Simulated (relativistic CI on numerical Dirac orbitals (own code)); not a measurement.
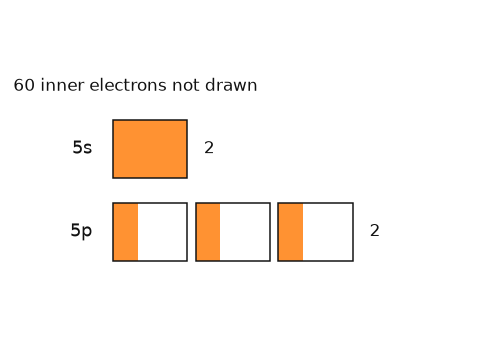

The outer shells of the leading configuration of the lowest level: a box for each of the 2l + 1 orbitals, shaded by the share of the shell that is filled, with the electron count at the right.

**W¹⁰⁺: relativistic CI calculation**

W¹⁰⁺. Computed at this level: Dirac-Coulomb-Breit CI, KLI orbitals optimised for each configuration, model QED (radiative potential, 1s self-energy scaled to tabulated hydrogen-like ionisation energies), valence Slater integrals scaled by 0.9, P86 correlation energy added to each configuration (relativistic CI on numerical Dirac orbitals, in-house).

## Results in brief

- outcome: converged
- lowest level: 4f¹⁴ 5s² 5p² [(5p₁/₂)²] J = 0
- first excited level: 4f¹³ 5s² 5p³ [(4f₇/₂)⁷ 5p₃/₂] J = 5, 58,374 cm⁻¹
- levels computed: 626
- SCF iterations: 65
- hardware: 1 thread of Intel Xeon (Granite Rapids), 64 GiB of memory available, shared host

## Notes

To bear in mind: low levels that differ in the count of f electrons can be misplaced by several ten thousand cm⁻¹.

## Input file
```
atom W  Z=74  charge=10  electrons=64
nucleus A=184  rms_radius_fm=5.3658
hamiltonian dirac-coulomb  breit=on  qed=on  c_scale=1
orbitals kli  potential=per-configuration
slater_scale 0.9
correlation p86
mixing on
configurations
  [Kr] 4d10 4f14 5s2 5p2
  [Kr] 4d10 4f13 5s2 5p3
  [Kr] 4d10 4f14 5s 5p3
  [Kr] 4d10 4f14 5s2 5p 5d
  [Xe] 4f10
  [Xe] 4f9 6s
  [Kr] 4d10 4f14 5s 5p2 5d
end
```

Launched within a batch (the task file carries these settings):
```bash
python <driver script> task.json out
```

The program writes its results to a structured record and prints no log; tables and figures of this report are taken from that record.

## The lowest 20 levels

| Configuration | Level | E (eV) | LS purity (%) | Landé g | Lifetime (s; – stable or not computed) |
| --- | --- | --- | --- | --- | --- |
| 4f¹⁴ 5s² 5p² | [(5p₁/₂)²] J = 0 | 0 | 77 | – | – |
| 4f¹³ 5s² 5p³ | [(4f₇/₂)⁷ 5p₃/₂] J = 5 | 7.238 | 47 | 1.237 | – |
| 4f¹³ 5s² 5p³ | [(4f₇/₂)⁷ 5p₃/₂] J = 2 | 7.412 | 32 | 1.073 | 7.3×10⁻¹ |
| 4f¹³ 5s² 5p³ | [(4f₇/₂)⁷ 5p₃/₂] J = 3 | 8.019 | 41 | 1.139 | 1.3×10⁰ |
| 4f¹³ 5s² 5p³ | [(4f₇/₂)⁷ 5p₃/₂] J = 4 | 8.689 | 45 | 1.224 | 1.4×10⁻¹ |
| 4f¹³ 5s² 5p³ | [(4f₅/₂)⁵ 5p₃/₂] J = 1 | 8.996 | 50 | 0.512 | 1.9×10⁻³ |
| 4f¹³ 5s² 5p³ | [(4f₅/₂)⁵ 5p₃/₂] J = 4 | 10.18 | 25 | 1.069 | 4.7×10⁻³ |
| 4f¹⁴ 5s² 5p² | ³P₁ | 10.30 | 89 | 1.390 | 1.4×10⁻⁴ |
| 4f¹³ 5s² 5p³ | [(4f₅/₂)⁵ 5p₃/₂] J = 2 | 10.76 | 53 | 0.836 | 5.4×10⁻³ |
| 4f¹³ 5s² 5p³ | [(4f₅/₂)⁵ 5p₃/₂] J = 3 | 11.06 | 34 | 1.033 | 6.6×10⁻³ |
| 4f¹⁴ 5s² 5p² | [5p₁/₂ 5p₃/₂] J = 2 | 12.00 | 51 | 1.182 | 2.8×10⁻³ |
| 4f¹³ 5s² 5p³ | [(4f₇/₂)⁷ 5p₁/₂ (5p₃/₂)²] J = 5 | 18.20 | 52 | 1.248 | 7.7×10⁻⁵ |
| 4f¹³ 5s² 5p³ | [(4f₇/₂)⁷ 5p₁/₂ (5p₃/₂)²] J = 4 | 18.76 | 44 | 1.202 | 7.8×10⁻⁵ |
| 4f¹³ 5s² 5p³ | [(4f₇/₂)⁷ 5p₁/₂ (5p₃/₂)²] J = 2 | 19.02 | 60 | 0.901 | 7.4×10⁻⁵ |
| 4f¹³ 5s² 5p³ | [(4f₇/₂)⁷ 5p₁/₂ (5p₃/₂)²] J = 3 | 19.25 | 39 | 1.186 | 7.6×10⁻⁵ |
| 4f¹³ 5s² 5p³ | [(4f₅/₂)⁵ 5p₁/₂ (5p₃/₂)²] J = 1 | 20.29 | 54 | 0.350 | 7.7×10⁻⁵ |
| 4f¹³ 5s² 5p³ | [(4f₇/₂)⁷ 5p₁/₂ (5p₃/₂)²] J = 2 | 20.31 | 44 | 1.203 | 1.7×10⁻⁴ |
| 4f¹³ 5s² 5p³ | [(4f₅/₂)⁵ 5p₁/₂ (5p₃/₂)²] J = 2 | 20.39 | 44 | 0.888 | 8.1×10⁻⁵ |
| 4f¹³ 5s² 5p³ | [(4f₇/₂)⁷ 5p₁/₂ (5p₃/₂)²] J = 5 | 20.53 | 69 | 1.139 | 3.0×10⁻⁴ |
| 4f¹³ 5s² 5p³ | [(4f₇/₂)⁷ 5p₁/₂ (5p₃/₂)²] J = 4 | 20.56 | 52 | 1.140 | 1.8×10⁻⁴ |

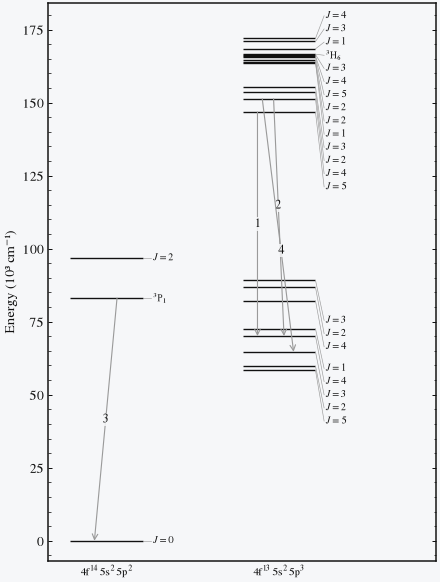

Levels of W XI (W¹⁰⁺) with 4 numbered transitions. Rates are at computed energies.

```tsv
No.	Upper	Lower	Type	λ (vacuum)	A (s⁻¹)
1	4f¹³ 5s² 5p³ [(4f₇/₂)⁷ 5p₁/₂ (5p₃/₂)²] J = 5	4f¹³ 5s² 5p³ [(4f₇/₂)⁷ 5p₃/₂] J = 4	M1	130.4 nm	3900
2	4f¹³ 5s² 5p³ [(4f₇/₂)⁷ 5p₁/₂ (5p₃/₂)²] J = 4	4f¹³ 5s² 5p³ [(4f₇/₂)⁷ 5p₃/₂] J = 4	M1	123.1 nm	1500
3	4f¹⁴ 5s² 5p² ³P₁	4f¹⁴ 5s² 5p² [(5p₁/₂)²] J = 0	M1	120.4 nm	7100
4	4f¹³ 5s² 5p³ [(4f₇/₂)⁷ 5p₁/₂ (5p₃/₂)²] J = 4	4f¹³ 5s² 5p³ [(4f₇/₂)⁷ 5p₃/₂] J = 3	M1	115.5 nm	5900
```

Line 3 has the largest rate; it falls in the extreme ultraviolet region.

The calculation behind this needed 0.46 s (wall time) on one thread of Intel Xeon 6975P-C (Granite Rapids). The machine was shared with other jobs.
